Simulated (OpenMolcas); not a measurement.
# H2S (hydrogen sulfide), step by step

Aim: the energy (UHF/3-21G), then the energy (CASSCF(2,2)/3-21G), then the energy (CASPT2(2,2)/3-21G), then the energy (SC-NEVPT2(2,2)/3-21G), then a single-point energy (MRCI(2,2)/3-21G) of H2S (hydrogen sulfide). 

The results are computed with OpenMolcas 26.06.

**Experimental background.**

For the gas, Raman spectroscopy puts the symmetric stretch ν₁ at 2602 cm⁻¹ at room temperature, in a natural fluid inclusion that also holds CH₄, CO₂ and N₂ [3]. Infrared absorption of H₂S diluted in SF₆ has its characteristic peak at 2625 cm⁻¹ [2]. The first is assigned to ν₁ but lies roughly 10 cm⁻¹ below the value of the isolated molecule, as expected for a dense gas mixture. The second is a maximum within the rotational structure, not a band origin, and does not separate the symmetric from the antisymmetric stretch.

In ice at 10 K, H₂S formed from SO₂ and H atoms absorbs at 2559 cm⁻¹ [1]. A small band at 1860 cm⁻¹ in the deuterium experiment is assigned to the D–S stretch of solid D₂S [1]. Both belong to molecules with neighbours, which lower the stretching frequency, so the gas values suit a free-molecule calculation better. Harmonic S–H frequencies should be expected roughly 4% above the measured fundamentals.

Photofragment excitation of jet-cooled H₂S in argon gives a single rovibronic line, 0₀₀–1₁₀ (upper–lower), at 71877.7 cm⁻¹, and a feature dominated by 1₁₀–0₀₀ at 71916.5 cm⁻¹ [4]. The rotationless band origin lies between them. These lines test energy differences between specific levels, not a vertical excitation energy.

Sources

[1] "Chemical pathways of SO2 with hydrogen atoms on interstellar ice analogues" (2024, arXiv:2411.09129)
[2] "Electrochemical and Infrared Absorption Spectroscopy Detection of SF6 Decomposition Products" (2017, doi:10.3390/s17112627)
[3] "Phase transitions in natural C-O-H-N-S fluid inclusions - implications for gas mixtures and the behavior of solid H2S at low temperatures" (2021, doi:10.1038/s41467-021-27269-6)
[4] "Rotational and nuclear-spin level dependent photodissociation dynamics of H2S" (2021, doi:10.1038/s41467-021-24782-6)

The runs below aren't set against these values.

## 1. Starting point

H2S: 3 atoms, total charge 0, spin state singlet. As SMILES, `S`. The S1–H3 distance was set to 2.682 Å, away from the relaxed value. At this shape a bond of the SMILES string is far longer than usual.

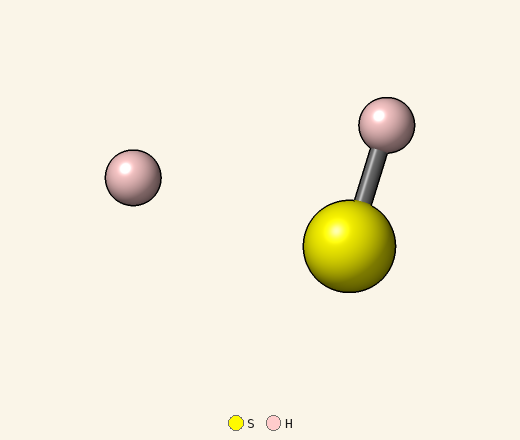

Viewed from a chosen angle; sulfur yellow, hydrogen pink.

## 2. A single-point energy at UHF/3-21G (run 1)

Input file step1.inp:

```
&GATEWAY
  BasLib = $CurrDir
  Coord
  3
  angstrom
  S        1.584373       0.155889       0.894084
  H        1.186773       1.434189       0.812584
  H       -0.593400      -0.717100      -0.406300
  Basis = 3-21G
  Group = NoSym

&SEWARD

&SCF
  UHF
  Scramble = 0.25
  PrOrbitals = 1 1
```

The basis set 3-21G is read from a file made from the Basis Set Exchange's data (not shown).

Started as:

```console
$ export MOLCAS_MEM=1860
$ pymolcas step1.inp > step1.log
```

The log of the run, shortened:

```text
--- Start Module: gateway ---
[...]
--- Stop Module: gateway /rc=_RC_ALL_IS_WELL_ ---
--- Start Module: seward ---
[...]
      Basis functions           17
--- Stop Module: seward /rc=_RC_ALL_IS_WELL_ ---
--- Start Module: scf ---
[...]
       Convergence after  31 Iterations
[...]
::    Total SCF energy                               -396.6180580148
[...]
      Total spin, S                                     0.5880203373
[...]
      Total electronic charge=   18.000000
      Total            charge=   -0.000000
[...]
      Dipole Moment (debye):
      Origin of the operator (angstrom)=    1.5080    0.1679    0.8531
                   X= -5.1686E-01               Y=  1.2257E+00               Z= -1.5324E-01           Total=  1.3390E+00
      Quadrupole Moment (debye*angstrom):
[...]
--- Stop Module: scf /rc=_RC_ALL_IS_WELL_ ---
[...]
```

It took 2.1 s on 1 thread of Arm Neoverse V1, shared host; peak memory 0.37 GiB.

## 3. The energy at CASSCF(2,2)/3-21G (run 2)

Input file step2.input:

```
* H2S CASSCF
&GATEWAY
BASLIB = $CurrDir
COORD
3
angstrom
S        1.584373       0.155889       0.894084
H        1.186773       1.434189       0.812584
H       -0.593400      -0.717100      -0.406300
BASIS = 3-21G
GROUP = NoSym
&SEWARD
&RASSCF
FILEORB = $CurrDir/step1.UnaOrb
SPIN = 1
NACTEL = 2 0 0
INACTIVE = 8
RAS2 = 2
ORBLISTING = Nothing
ORBAPPEAR = Compact
```

The basis set 3-21G is read from a file made from the Basis Set Exchange's data (not shown).

Started as:

```console
$ export MOLCAS_MEM=1860
$ pymolcas step2.input > step2.log
```

The log of the run, shortened:

```text
--- Start Module: gateway ---
[...]
--- Stop Module: gateway /rc=_RC_ALL_IS_WELL_ ---
--- Start Module: seward ---
[...]
      Basis functions           17
--- Stop Module: seward /rc=_RC_ALL_IS_WELL_ ---
--- Start Module: rasscf ---
[...]
      Number of active orbitals                  2
[...]
      Spin quantum number                      0.0
[...]
      Active orbitals                            2
[...]
      Number of CSFs                             3
[...]
      Number of root(s) required                 1
[...]
      Convergence after 10 iterations
[...]
      printout of CI-coefficients larger than  0.05 for root  1
      energy=    -396.626759
      conf/sym  11     Coeff  Weight
             1  20  -0.86052 0.74050
             3  02   0.50941 0.25950
      Natural orbitals and occupation numbers for root  1
      sym 1:   1.480996   0.519004
      ************************************************************************************************************************
      *                                                    Final results                                                     *
[...]
::    RASSCF root number  1 Total energy:   -396.62675873
[...]
      Total electronic charge=   18.000000
      Total            charge=   -0.000000
[...]
      Dipole Moment (debye):
      Origin of the operator (angstrom)=    1.5080    0.1679    0.8531
                   X= -5.6754E-01               Y=  1.2029E+00               Z= -1.8376E-01           Total=  1.3427E+00
      Quadrupole Moment (debye*angstrom):
[...]
--- Stop Module: rasscf /rc=_RC_ALL_IS_WELL_ ---
[...]
```

Run time: 1.6 s. Hardware: 1 thread of Arm Neoverse V1, shared host; peak memory 0.37 GiB.

## 4. The energy at CASPT2(2,2)/3-21G (run 3)

Input file step3.input:

```
>>> EXPORT MOLCAS_PRINT=2

&GATEWAY
 BasLib = $CurrDir
 Coord
 3
 angstrom
 S        1.584373       0.155889       0.894084
 H        1.186773       1.434189       0.812584
 H       -0.593400      -0.717100      -0.406300
 Basis = 3-21G
 Group = NoSym

&SEWARD

&RASSCF
 FileOrb = $CurrDir/step2.RasOrb
 Spin = 1
 Nactel = 2 0 0
 Inactive = 8
 Ras2 = 2
 OrbListing = Nothing
 OrbAppear = Compact

&CASPT2
 Imaginary = 0.1
 Frozen = 5
```

The basis set 3-21G is read from a file made from the Basis Set Exchange's data (not shown).

Started as:

```console
$ export MOLCAS_MEM=1860
$ pymolcas step3.input > step3.log
```

The log of the run, shortened:

```text
--- Start Module: gateway ---
[...]
--- Stop Module: gateway /rc=_RC_ALL_IS_WELL_ ---
[...]
      Basis functions           17
[...]
--- Start Module: rasscf ---
[...]
      Number of active orbitals                  2
[...]
      Spin quantum number                      0.0
[...]
      Active orbitals                            2
[...]
      Number of CSFs                             3
[...]
      Number of root(s) required                 1
[...]
      Convergence after  4 iterations
[...]
      printout of CI-coefficients larger than  0.05 for root  1
      energy=    -396.626759
      conf/sym  11     Coeff  Weight
             1  20  -0.86052 0.74050
             3  02   0.50941 0.25950
      Natural orbitals and occupation numbers for root  1
      sym 1:   1.480997   0.519003
      ************************************************************************************************************************
      *                                                    Final results                                                     *
[...]
::    RASSCF root number  1 Total energy:   -396.62675873
[...]
      Total electronic charge=   18.000000
      Total            charge=   -0.000000
[...]
      Dipole Moment (debye):
      Origin of the operator (angstrom)=    1.5080    0.1679    0.8531
                   X= -5.6753E-01               Y=  1.2029E+00               Z= -1.8376E-01           Total=  1.3427E+00
      Quadrupole Moment (debye*angstrom):
[...]
--- Stop Module: rasscf /rc=_RC_ALL_IS_WELL_ ---
--- Start Module: caspt2 ---
[...]
 ###    WARNING: User changed nr of frozen orbitals.                         ###
 ###############################################################################
[...]
      E2 (Variational):          -0.0434036828
      Total energy:            -396.6701624127
[...]
      Reference weight:           0.98049
[...]
::    CASPT2 Root  1     Total energy:   -396.67016241
[...]
--- Stop Module: caspt2 /rc=_RC_ALL_IS_WELL_ ---
[...]
```

Run time: 1.6 s. Hardware: 1 thread of Arm Neoverse V1, shared host; peak memory 0.37 GiB.

## 5. The energy at SC-NEVPT2(2,2)/3-21G (run 4)

Input file step4.inp:

```
&GATEWAY
BASLIB
$CurrDir
COORD
3
angstrom
S        1.584373       0.155889       0.894084
H        1.186773       1.434189       0.812584
H       -0.593400      -0.717100      -0.406300
BASIS
3-21G
GROUP
NoSym
&SEWARD
&RASSCF
FILEORB
$CurrDir/step2.RasOrb
SPIN
1
NACTEL
2 0 0
INACTIVE
8
RAS2
2
ORBLISTING
Nothing
ORBAPPEAR
Compact
&CASPT2
SC-NEVPT2
FROZEN
5
```

The basis set 3-21G is read from a file made from the Basis Set Exchange's data (not shown).

Started as:

```console
$ export MOLCAS_MEM=1860
$ pymolcas step4.inp > step4.log
```

The log of the run, shortened:

```text
--- Start Module: gateway ---
[...]
--- Stop Module: gateway /rc=_RC_ALL_IS_WELL_ ---
[...]
      Basis functions           17
[...]
--- Start Module: rasscf ---
[...]
      Number of active orbitals                  2
[...]
      Spin quantum number                      0.0
[...]
      Active orbitals                            2
[...]
      Number of CSFs                             3
[...]
      Number of root(s) required                 1
[...]
      Convergence after  4 iterations
[...]
      printout of CI-coefficients larger than  0.05 for root  1
      energy=    -396.626759
      conf/sym  11     Coeff  Weight
             1  20  -0.86052 0.74050
             3  02   0.50941 0.25950
      Natural orbitals and occupation numbers for root  1
      sym 1:   1.480997   0.519003
      ************************************************************************************************************************
      *                                                    Final results                                                     *
[...]
::    RASSCF root number  1 Total energy:   -396.62675873
[...]
      Total electronic charge=   18.000000
      Total            charge=   -0.000000
[...]
      Dipole Moment (debye):
      Origin of the operator (angstrom)=    1.5080    0.1679    0.8531
                   X= -5.6753E-01               Y=  1.2029E+00               Z= -1.8376E-01           Total=  1.3427E+00
      Quadrupole Moment (debye*angstrom):
[...]
--- Stop Module: rasscf /rc=_RC_ALL_IS_WELL_ ---
--- Start Module: caspt2 ---
[...]
 ###    WARNING: User changed nr of frozen orbitals.                         ###
 ###############################################################################
[...]
      E2 (Variational):          -0.0430271722
[...]
      E2 (Variational):          -0.0430100103
      Total energy:            -396.6697687402
[...]
      Reference weight:           0.98081
[...]
::    SC-NEVPT2 Root  1     Total energy:   -396.66976874
[...]
--- Stop Module: caspt2 /rc=_RC_ALL_IS_WELL_ ---
[...]
```

Run time: 1.6 s. Hardware: 1 thread of Arm Neoverse V1, shared host; peak memory 0.37 GiB.

## 6. A single-point energy at MRCI(2,2)/3-21G (run 5)

Input file step5.input:

```
* H2S MRCI

&GATEWAY
  BasLib
  $CurrDir
  Coord
  3
  angstrom
  S        1.584373       0.155889       0.894084
  H        1.186773       1.434189       0.812584
  H       -0.593400      -0.717100      -0.406300
  Basis
  3-21G
  Group
  NoSym

&SEWARD

&RASSCF
  FileOrb
  $CurrDir/step2.RasOrb
  Spin
  1
  Nactel
  2 0 0
  Inactive
  8
  Ras2
  2
  OrbListing
  Nothing
  OrbAppear
  Compact

&MOTRA
  LumOrb
  Frozen
  5

&GUGA
  Electrons
  8
  Spin
  1
  Inactive
  3
  Active
  2
  CIAll
  1

&MRCI
  SDCI
```

The basis set 3-21G is read from a file made from the Basis Set Exchange's data (not shown).

Started as:

```console
$ export MOLCAS_MEM=1860
$ pymolcas step5.input > step5.log
```

The log of the run, shortened:

```text
--- Start Module: gateway ---
[...]
--- Stop Module: gateway /rc=_RC_ALL_IS_WELL_ ---
[...]
      Basis functions           17
[...]
      Number of active orbitals                  2
[...]
      Spin quantum number                      0.0
[...]
      Active orbitals                            2
[...]
      Number of CSFs                             3
[...]
      Number of root(s) required                 1
[...]
      Convergence after  4 iterations
[...]
      printout of CI-coefficients larger than  0.05 for root  1
      energy=    -396.626759
      conf/sym  11     Coeff  Weight
             1  20  -0.86052 0.74050
             3  02   0.50941 0.25950
      Natural orbitals and occupation numbers for root  1
      sym 1:   1.480997   0.519003
      ************************************************************************************************************************
      *                                                    Final results                                                     *
[...]
::    RASSCF root number  1 Total energy:   -396.62675873
[...]
      Dipole Moment (debye):
      Origin of the operator (angstrom)=    1.5080    0.1679    0.8531
                   X= -5.6753E-01               Y=  1.2029E+00               Z= -1.8376E-01           Total=  1.3427E+00
      Quadrupole Moment (debye*angstrom):
[...]
      *** WARNING: Default frozen orbitals is overwritten by user input.
      *** Default values:   5
[...]
--- Start Module: guga ---
[...]
--- Stop Module: guga /rc=_RC_ALL_IS_WELL_ ---
--- Start Module: mrci ---
[...]
       (But an ACPF correction will be computed)
       USE THE DEFAULT ACPF G-VALUE GFAC=  0.25000000000000000
[...]
                      CI ENERGY:  -396.68001251
[...]
                ACPF CORRECTION:    -0.00127163
[...]
      Total electronic charge=   18.000000
      Total            charge=   -0.000000
[...]
     ACPF CORRECTION:     -0.00127163
[...]
  CI State   1     Total energy:   -396.68001251     QDav:     -0.00170912     QACPF:     -0.00127163
[...]
--- Stop Module: mrci /rc=_RC_ALL_IS_WELL_ ---
[...]
```

Run time: 1.7 s. Hardware: 1 thread of Arm Neoverse V1, shared host; peak memory 0.37 GiB.

## 7. Summary of results

```
                                                   quantity          value
                             run 1, UHF/3-21G: total energy  -396.61806 Eh
                            run 1, UHF/3-21G: dipole moment         1.34 D
                              run 1, UHF/3-21G: HOMO energy      -10.29 eV
                              run 1, UHF/3-21G: LUMO energy        0.23 eV
                            run 1, UHF/3-21G: HOMO–LUMO gap       10.52 eV
                                     run 1, UHF/3-21G: ⟨S²⟩          0.934
                     run 2, CASSCF(2,2)/3-21G: total energy  -396.62676 Eh
   run 2, CASSCF(2,2)/3-21G: dipole moment (CASSCF density)         1.34 D
                     run 3, CASPT2(2,2)/3-21G: total energy  -396.67016 Eh
   run 3, CASPT2(2,2)/3-21G: dipole moment (CASSCF density)         1.34 D
                  run 4, SC-NEVPT2(2,2)/3-21G: total energy  -396.66977 Eh
run 4, SC-NEVPT2(2,2)/3-21G: dipole moment (CASSCF density)         1.34 D
                       run 5, MRCI(2,2)/3-21G: total energy  -396.68001 Eh
     run 5, MRCI(2,2)/3-21G: dipole moment (CASSCF density)         1.34 D
```

In words: ⟨S²⟩ (run 1, UHF/3-21G) is 0.93 where a pure singlet has 0.00: the reference is spin-contaminated. Mulliken charges (run 2, CASSCF(2,2)/3-21G) run from -0.08 on S1 to +0.05 on H2; they depend strongly on the basis. Mulliken charges (run 3, CASPT2(2,2)/3-21G) of the CASSCF density run from -0.08 on S1 to +0.05 on H2.
